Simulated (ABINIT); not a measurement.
## Completion of the band sum in GW: MgO (Periclase)

Aim: few bands, with and without a completion of the sum over empty states, for MgO (Periclase).

Program: ABINIT 10.8.3. Level of theory: PBE and many-body steps on it, plane waves. Results are calculated unless marked as measured.

The database entry behind the starting cell differs from later determinations by our own check (about 0.1 % long), so it need not match the best structure at ambient conditions.

### 1. The structure

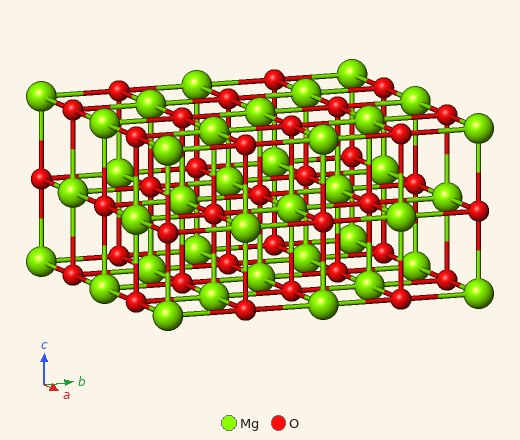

The starting structure, seen slightly off an axis (magnesium green, oxygen red). 2×2×1 cells are drawn. This picture shows the conventional cell, with its axes. Some periodic images of atoms are drawn too.

The cell and positions come from the Crystallography Open Database and are kept as given unless a step says otherwise.

### 2. Empty states on the mesh, 6×6×6 mesh, 174 bands

This step: ABINIT 10.8.3; DFT, PBE, plane waves, norm-conserving pseudopotentials.

The sums over transitions need many empty states on a uniform mesh; this step solves for them.

run.abi reads:

```
acell 3*1.0 Angstrom
rprim 
  -0.000000000000 2.108500000000 2.108500000000
  2.108500000000 0.000000000000 2.108500000000
  2.108500000000 2.108500000000 0.000000000000
ntypat 2
znucl 12 8
natom 2
typat 1 2
xred 
  0.000000000000 0.000000000000 0.000000000000
  0.500000000000 0.500000000000 0.500000000000
pp_dirpath "pseudos"
pseudos "Mg.upf, O.upf"
ecut 38
ngkpt 6 6 6
nshiftk 1
shiftk 0 0 0
kptopt 1
chksymbreak 0
irdden 1
istwfk *1
nband 174
prtvol 0
optdriver 6
gwr_task "HDIAGO"
paral_kgb 0
occopt 1
indata_prefix "in"
outdata_prefix "out"
tmpdata_prefix "tmp"
```

Launch:

```
OMP_NUM_THREADS=1 mpirun -n 8 abinit run.abi > log
```

The program printed:

```text
.Version 10.8.3 of ABINIT. v10.8.2 released Aug 2026.

 Symmetries : space group Fm -3 m (#225); Bravais cF (face-center cubic)
[... echo of the input left out ...]
== DATASET  1 ==================================================================
-   mpi_nproc: 8, omp_nthreads: 1 (-1 if OMP is not activated)

--- !DatasetInfo
iteration_state: {dtset: 1, }
dimensions: {natom: 2, nkpt: 16, mband: 174, nsppol: 1, nspinor: 1, nspden: 1, mpw: 1430, }
cutoff_energies: {ecut:  38.0, pawecutdg:  -1.0, }
[...]
Direct band gap semiconductor
 Fundamental gap:     4.733 (eV)
   VBM:     4.693 (eV) at k: [ 0.0000E+00,  0.0000E+00,  0.0000E+00]
   CBM:     9.426 (eV) at k: [ 0.0000E+00,  0.0000E+00,  0.0000E+00]
 Direct gap:         4.733 (eV) at k: [ 0.0000E+00,  0.0000E+00,  0.0000E+00]

== END DATASET(S) ==============================================================
================================================================================

 -outvars: echo values of variables after computation  --------
           etotal      0.0000000000E+00
            nband         174
             nkpt          16
          spgroup         225
 [... the other variables as echoed above ...]

 Calculation completed.
```

The job ended after 16 s (8 MPI ranks of Arm Neoverse N1, shared host; peak memory 1.4 GiB; 2.1 min of CPU time).

This step gave:

| Property | Result |
| --- | --- |
| gap | 4.733 eV |
| k of the valence top | 0, 0, 0 |
| k of the conduction bottom | 0, 0, 0 |
| least direct gap | 4.733 eV |
| k points computed | 16 |
| lowest point of the top converged band, above the valence top | 221.2354 eV |

On this mesh the gap is 4.733 eV.

The density comes from a self-consistent run that is not shown.

### 3. Screening, 6×6×6 mesh, 166 bands, screening to 304.8 eV

The RPA dielectric matrix is built and inverted for each q.

This step: RPA screening on PBE, plane waves, norm-conserving pseudopotentials.

run.abi, as its differences from that of step 2:

```diff
@@ -20,10 +20,11 @@
 chksymbreak 0
-irdden 1
 istwfk *1
-nband 174
-prtvol 0
-optdriver 6
-gwr_task "HDIAGO"
-paral_kgb 0
 occopt 1
+irdwfk 1
+optdriver 3
+nband 166
+ecuteps 11.2
+inclvkb 2
+awtr 1
+symchi 1
 indata_prefix "in"
```

The program printed:

```text
.Version 10.8.3 of ABINIT. v10.8.2 released Aug 2026.

 Symmetries : space group Fm -3 m (#225); Bravais cF (face-center cubic)
[... echo of the input left out ...]
== DATASET  1 ==================================================================
-   mpi_nproc: 8, omp_nthreads: 1 (-1 if OMP is not activated)

--- !DatasetInfo
iteration_state: {dtset: 1, }
dimensions: {natom: 2, nkpt: 16, mband: 166, nsppol: 1, nspinor: 1, nspden: 1, mpw: 1430, }
cutoff_energies: {ecut:  38.0, pawecutdg:  -1.0, }
electrons: {nelect:   1.60000000E+01, charge:   0.00000000E+00, occopt:   1.00000000E+00, tsmear:   1.00000000E-02, }

 SCREENING: Calculation of the susceptibility and dielectric matrices

 Based on a program developped by R.W. Godby, V. Olevano, G. Onida, and L. Reining.
 Incorporated in ABINIT by V. Olevano, G.-M. Rignanese, and M. Torrent.
.Using double precision arithmetic ; gwpc =  8

[... cell and pseudopotentials left out ...]
--------------------------------------------------------------------------------

 ==== K-mesh for the wavefunctions ====
 Number of points in the irreducible wedge :    16
[... list of points left out ...]
 Together with 48 symmetry operations and time-reversal symmetry
 yields   216 points in the full Brillouin Zone.

 ==== Q-mesh for the screening function ====
 Number of points in the irreducible wedge :    16
[... list of points left out ...]
 Together with 48 symmetry operations and time-reversal symmetry
 yields   216 points in the full Brillouin Zone.

 setmesh: FFT mesh size selected  =    24x   24x   24
          total number of points  =        13824

 vcoul_init : cutoff-mode = AUXILIARY_FUNCTION
 q-points for optical limit:   1
     1)      0.000010    0.000020    0.000030

- screening: taking advantage of time-reversal symmetry
- Maximum band index for partially occupied states nbvw = 8
- Remaining bands to be divided among processors   nbcw = 158
- Number of bands treated by each node ~19

 Number of electrons calculated from density =   16.0000; Expected =   16.0000
 average of density, n =  0.126466
 r_s =    1.2359
 omega_plasma =   34.3038 [eV]

 calculating chi0 at frequencies [eV] :
  1    0.000000E+00    0.000000E+00
  2    0.000000E+00    3.430377E+01

--------------------------------------------------------------------------------
  q-point number  1        q = ( 0.000000, 0.000000, 0.000000) [r.l.u.]
--------------------------------------------------------------------------------
[... chi0 elements left out ...]
 For q-point:  0.000010 0.000020 0.000030
  dielectric constant =   3.0343
  dielectric constant without local fields =   3.2587

  Average fulfillment of the sum rule on Im[epsilon] for q-point    1 :     86.09  [%]
[... wings left out ...]
  q-point number  2        q = ( 0.166667, 0.000000, 0.000000) [r.l.u.]
--------------------------------------------------------------------------------
[... chi0 elements left out ...]
  Average fulfillment of the sum rule on Im[epsilon] for q-point    2 :     97.27  [%]

 [... 14 further q-points ...]
```

Elapsed: 4.3 min, on 8 MPI ranks; peak memory 1.6 GiB.

This step gave:

```yaml
eps_infinity_with_local_fields_on_this_mesh_along_the_program_s_q_direction: 3.034
the_same_without_local_fields: 3.259
plasma_frequency: 34.30 eV
plane_waves_in_the_screening_matrix: 259
```

Local fields lower ε∞ by 7 %.

### 4. 166 bands

The self-energy is evaluated for the states that the input lists, and the levels follow from it, in one-shot runs by the linearised quasiparticle equation.

This step: G0W0 on PBE, plane waves, norm-conserving pseudopotentials.

run.abi, as its differences from that of step 3:

```diff
@@ -23,8 +23,15 @@
 irdwfk 1
-optdriver 3
+optdriver 4
 nband 166
+gwcalctyp 0
+ecutsigx 38
+symsigma 1
+nkptgw 1
+kptgw 
+  0.0000000000 0.0000000000 0.0000000000
+bdgw 
+  6 12
 ecuteps 11.2
-inclvkb 2
-awtr 1
-symchi 1
+irdscr 1
+ppmodel 1
 indata_prefix "in"
```

The program printed:

```text
.Version 10.8.3 of ABINIT. v10.8.2 released Aug 2026.

 Symmetries : space group Fm -3 m (#225); Bravais cF (face-center cubic)
[... echo of the input left out ...]
== DATASET  1 ==================================================================
-   mpi_nproc: 8, omp_nthreads: 1 (-1 if OMP is not activated)

--- !DatasetInfo
iteration_state: {dtset: 1, }
dimensions: {natom: 2, nkpt: 16, mband: 166, nsppol: 1, nspinor: 1, nspden: 1, mpw: 1430, }
cutoff_energies: {ecut:  38.0, pawecutdg:  -1.0, }
electrons: {nelect:   1.60000000E+01, charge:   0.00000000E+00, occopt:   1.00000000E+00, tsmear:   1.00000000E-02, }

 SIGMA: Calculation of the GW corrections

 Based on a program developped by R.W. Godby, V. Olevano, G. Onida, and L. Reining.
 Incorporated in ABINIT by V. Olevano, G.-M. Rignanese, and M. Torrent.
.Using double precision arithmetic ; gwpc =  8

[... cell and pseudopotentials left out ...]
--------------------------------------------------------------------------------

 ==== K-mesh for the wavefunctions ====
 Number of points in the irreducible wedge :    16
[... list of points left out ...]
 Together with 48 symmetry operations and time-reversal symmetry
 yields   216 points in the full Brillouin Zone.

 ==== Q-mesh for screening function ====
 Number of points in the irreducible wedge :    16
[... list of points left out ...]
 Together with 48 symmetry operations and time-reversal symmetry
 yields   216 points in the full Brillouin Zone.

 vcoul_init : cutoff-mode = AUXILIARY_FUNCTION
 q-points for optical limit:   1
     1)      0.000010    0.000020    0.000030
 setmesh: FFT mesh size selected  =    32x   32x   32
          total number of points  =        32768

 Number of electrons calculated from density =   16.0000; Expected =   16.0000
 average of density, n =  0.126466
 r_s =    1.2359
 omega_plasma =   34.3038 [eV]

 === KS Band Gaps ===
  >>>> For spin  1
   Minimum direct gap =   4.7331 [eV], located at k-point      :   0.0000  0.0000  0.0000
   Fundamental gap    =   4.7331 [eV], Top of valence bands at :   0.0000  0.0000  0.0000
                                       Bottom of conduction at :   0.0000  0.0000  0.0000
 SIGMA fundamental parameters:
 PLASMON POLE MODEL  1
 number of plane-waves for SigmaX                 1411
 number of plane-waves for SigmaC and W            259
 number of plane-waves for wavefunctions          1411
 number of bands                                   166
 number of independent spin polarizations            1
 number of spinorial components                      1
 number of k-points in IBZ                          16
 number of q-points in IBZ                          16
 number of symmetry operations                      48
 number of k-points in BZ                          216
 number of q-points in BZ                          216
 number of frequencies for dSigma/dE                 9
 frequency step for dSigma/dE [eV]                0.25
 number of omega for Sigma on real axis              0
 max omega for Sigma on real axis  [eV]           0.00
 zcut for avoiding poles [eV]                     0.10

 EPSILON^-1 parameters (SCR file):
 dimension of the eps^-1 matrix on file            259
 dimension of the eps^-1 matrix used               259
 number of plane-waves for wavefunctions          1411
 number of bands                                   166
 number of q-points in IBZ                          16
 number of frequencies                               2
 number of real frequencies                          1
 number of imag frequencies                          1

 matrix elements of self-energy operator (all in [eV])

 Perturbative Calculation

--- !SelfEnergy_ee
iteration_state: {dtset: 1, }
kpoint     : [   0.000,    0.000,    0.000, ]
spin       : 1
KS_gap     :    4.733
QP_gap     :    7.073
Delta_QP_KS:    2.340
data: !SigmaeeData |
     Band     E0 <VxcDFT>   SigX SigC(E0)      Z dSigC/dE  Sig(E)    E-E0       E
        6   4.693 -20.107 -25.567   3.571   0.805  -0.242 -21.628  -1.521   3.172
        7   4.693 -20.107 -25.567   3.571   0.805  -0.242 -21.628  -1.521   3.172
        8   4.693 -20.107 -25.567   3.571   0.805  -0.242 -21.628  -1.521   3.172
        9   9.426 -13.453  -8.885  -3.608   0.854  -0.172 -12.633   0.820  10.246
       10  20.632  -9.568  -3.679  -4.671   0.862  -0.160  -8.518   1.051  21.683
       11  20.632  -9.568  -3.679  -4.671   0.862  -0.160  -8.518   1.051  21.683
       12  20.632  -9.568  -3.679  -4.671   0.862  -0.160  -8.518   1.051  21.683

== END DATASET(S) ==============================================================
================================================================================

 -outvars: echo values of variables after computation  --------
           etotal      0.0000000000E+00
            nband         166
             nkpt          16
          spgroup         225
 [... the other variables as echoed above ...]

 Calculation completed.
```

Run time: 17 s. Hardware: 8 MPI ranks; peak memory 1.7 GiB; 2.3 min of CPU time.

Numbers from this step:

```
G0W0 gap on the points computed              : 7.074 eV
starting gap on the mesh                     : 4.733 eV
k of the valence top                         : 0, 0, 0
k of the conduction bottom                   : 0, 0, 0
Z at the valence top                         : 0.805
Z at the conduction bottom                   : 0.854
least direct G0W0 gap on the computed points : 7.074 eV
```

The gap on the mesh goes from 4.73 eV to 7.07 eV, a correction of +2.34 eV.

### 5. Screening, 6×6×6 mesh, 22 bands, screening to 304.8 eV

This step: RPA screening on PBE, plane waves, norm-conserving pseudopotentials.

run.abi, as its differences from that of step 4:

```diff
@@ -23,15 +23,8 @@
 irdwfk 1
-optdriver 4
-nband 166
-gwcalctyp 0
-ecutsigx 38
-symsigma 1
-nkptgw 1
-kptgw 
-  0.0000000000 0.0000000000 0.0000000000
-bdgw 
-  6 12
+optdriver 3
+nband 22
 ecuteps 11.2
-irdscr 1
-ppmodel 1
+inclvkb 2
+awtr 1
+symchi 1
 indata_prefix "in"
```

The program printed:

```text
.Version 10.8.3 of ABINIT. v10.8.2 released Aug 2026.

 Symmetries : space group Fm -3 m (#225); Bravais cF (face-center cubic)
[... echo of the input left out ...]
== DATASET  1 ==================================================================
-   mpi_nproc: 8, omp_nthreads: 1 (-1 if OMP is not activated)

--- !DatasetInfo
iteration_state: {dtset: 1, }
dimensions: {natom: 2, nkpt: 16, mband: 22, nsppol: 1, nspinor: 1, nspden: 1, mpw: 1430, }
cutoff_energies: {ecut:  38.0, pawecutdg:  -1.0, }
electrons: {nelect:   1.60000000E+01, charge:   0.00000000E+00, occopt:   1.00000000E+00, tsmear:   1.00000000E-02, }

 SCREENING: Calculation of the susceptibility and dielectric matrices

 Based on a program developped by R.W. Godby, V. Olevano, G. Onida, and L. Reining.
 Incorporated in ABINIT by V. Olevano, G.-M. Rignanese, and M. Torrent.
.Using double precision arithmetic ; gwpc =  8

[... cell and pseudopotentials left out ...]
--------------------------------------------------------------------------------

 ==== K-mesh for the wavefunctions ====
 Number of points in the irreducible wedge :    16
[... list of points left out ...]
 Together with 48 symmetry operations and time-reversal symmetry
 yields   216 points in the full Brillouin Zone.

 ==== Q-mesh for the screening function ====
 Number of points in the irreducible wedge :    16
[... list of points left out ...]
 Together with 48 symmetry operations and time-reversal symmetry
 yields   216 points in the full Brillouin Zone.

 setmesh: FFT mesh size selected  =    24x   24x   24
          total number of points  =        13824

 vcoul_init : cutoff-mode = AUXILIARY_FUNCTION
 q-points for optical limit:   1
     1)      0.000010    0.000020    0.000030

- screening: taking advantage of time-reversal symmetry
- Maximum band index for partially occupied states nbvw = 8
- Remaining bands to be divided among processors   nbcw = 14
- Number of bands treated by each node ~1

 Number of electrons calculated from density =   16.0000; Expected =   16.0000
 average of density, n =  0.126466
 r_s =    1.2359
 omega_plasma =   34.3038 [eV]

 calculating chi0 at frequencies [eV] :
  1    0.000000E+00    0.000000E+00
  2    0.000000E+00    3.430377E+01

--------------------------------------------------------------------------------
  q-point number  1        q = ( 0.000000, 0.000000, 0.000000) [r.l.u.]
--------------------------------------------------------------------------------
[... chi0 elements left out ...]
 For q-point:  0.000010 0.000020 0.000030
  dielectric constant =   2.9882
  dielectric constant without local fields =   3.2026

  Average fulfillment of the sum rule on Im[epsilon] for q-point    1 :     20.16  [%]
[... wings left out ...]
  q-point number  2        q = ( 0.166667, 0.000000, 0.000000) [r.l.u.]
--------------------------------------------------------------------------------
[... chi0 elements left out ...]
  Average fulfillment of the sum rule on Im[epsilon] for q-point    2 :     44.58  [%]

 [... 14 further q-points ...]
```

Run time: 18 s. Hardware: 8 MPI ranks; peak memory 0.92 GiB; 2.4 min of CPU time.

Numbers from this step:

- ε∞ with local fields, on this mesh, along the program's q direction: 2.988
- the same without local fields: 3.203
- plasma frequency: 34.30 eV
- plane waves in the screening matrix: 259

(Part 1 of 2 ends here.)

[Paths, hosts, dates, memory and timing lines, banners, echoed tables and standing remarks are left out of the program output.]

[Logs are printed without paths, hosts, clocks, repeated set-up lines and the standing remarks that a program may print on its own settings, such as how far it seeks lower states.]

[Runs of the session that timed out or met a known fault of the program may be left out.]

[Hosts, paths, dates, database ids (printed as entryN), source tags and the programs' standing remarks are cut or masked in the printed files.]

[G0W0 gaps are taken among the corrected bands and points alone; a level outside them can change the order at an edge.]

[Where the unnamed code stands beside ABINIT at settings called matched, ABINIT's density can come from a denser mesh and the files from another edition; pairs whose starting gaps differed by over 0.03 eV were left out, so agreement reads better than it is.]
